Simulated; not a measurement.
# Monolayer T-GeI2 in a field along the normal: induced dipole (PBEsol)

A gate puts a field across monolayer T-GeI2. How large is the induced dipole, and what happens to the gap?

All values are computed: unnamed code, PBEsol, plane waves, no spin–orbit coupling; sawtooth field with a dipole correction, atoms held at their zero-field places, cell area 14.77 Å². The field is the one in the vacuum. Energy changes count from the zero-field run.

```
field (V/Å)  dipole (e·Å)  energy change (meV)  gap on the path (eV)
       0.05         0.023                 -0.6                  2.07
        0.1             ?                    ?                     ?
        0.2         0.093                 -9.3                  2.07
        0.3         0.140                -21.0                  2.07
        0.4         0.187                -37.3                  2.07
```

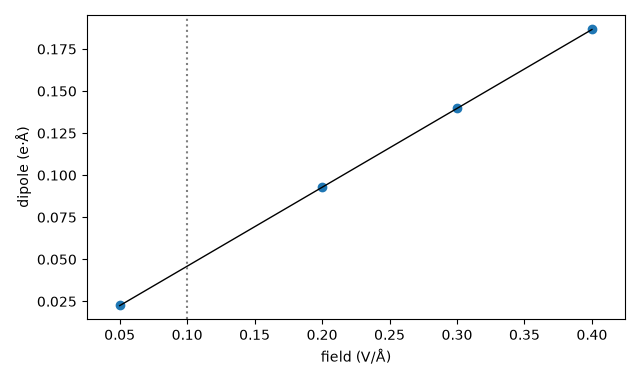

The shown rows (points), the fit (line) and the place of the withheld row (dotted).

**Fit.** A least-squares line through the shown values, as rounded, is dipole = -0.001 + 0.469 × field (V/Å); it misses them by 0.001 e·Å at most. The fit misses the rows by 0.000 e·Å on average, and their plain mean by 0.053 e·Å, so the fit does better. The slope is the electronic polarisability of the cell, α = 0.469 e·Å²/V. It also sets the energy, −αF²/2 for a sheet without a dipole of its own: -37.5 meV at 0.4 V/Å. From the weakest to the strongest field the gap on the path changes by +0.00 eV.

**The withheld row.** The prediction is -0.001 + 0.469 × (0.1) = 0.046 e·Å. The run gave dipole 0.047 e·Å, energy change -2.3 meV, gap on the path 2.07 eV. The miss in dipole is +0.001 e·Å, within the scatter of the fitted rows. The mean of the shown rows would have missed by -0.064 e·Å.

Ions don't move, so the lattice part of the screening is missing; semilocal functionals overestimate polarisabilities somewhat.

Wall times in the study that this comes from, which may hold more runs than are used here (GeI2, 3 atoms, k-mesh 6×6×1, cutoff 420 eV), all on 4 threads of Arm Neoverse V2, shared host:

| run | level | runs | wall time |
| --- | --- | --- | --- |
| relaxation of atoms | PBEsol+D3(BJ) | 1 | 2.7 s |
| SCF, states at listed k-points and DOS | PBEsol | 1 | 4.6 s |
| SCF and bands | PBEsol | 5 | 9.1 to 9.6 s each |

[Logs are printed without paths, hosts, clocks, repeated set-up lines and the standing remarks that a program may print on its own settings, such as how far it seeks lower states.]
